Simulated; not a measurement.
# Monte Carlo simulation of the spins in NiO

NiO (space group Fm3̄m, No. 225), a = 4.172 Å. Classical Heisenberg spins (512 of them), simulated by Monte Carlo with exchange couplings computed with PBEsol with a Hubbard term (U − J = 6.0 eV on Ni, a chosen value on which the result depends).

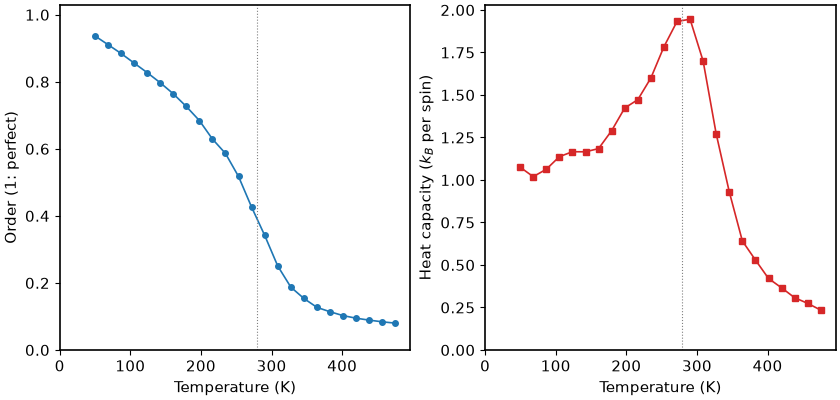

The heat capacity peaks near 279 K, where the antiferromagnetic order breaks down; the grid of temperatures makes this uncertain by some 19 K. Mean-field theory with the same couplings puts the transition at 414 K, about 50 % higher, because it leaves out the fluctuations of neighbouring spins. The measured transition lies at 525 K. Above the peak a little order remains because the simulated piece of crystal is finite, and the scatter of the points is statistical. Towards low temperature the heat capacity tends to one k_B per spin, not to zero: the spins are classical vectors.

Run time: 8.9 min on 4 threads of Intel Xeon Platinum 8259CL at 2.50GHz (Skylake/Cascade Lake), shared host (SCF, exchange couplings and bands, from a saved state, PBEsol+U, spin-polarised, NiO, 4 atoms, k-mesh 12×12×6, cutoff 420 eV). The earlier runs whose files it reads are not counted.
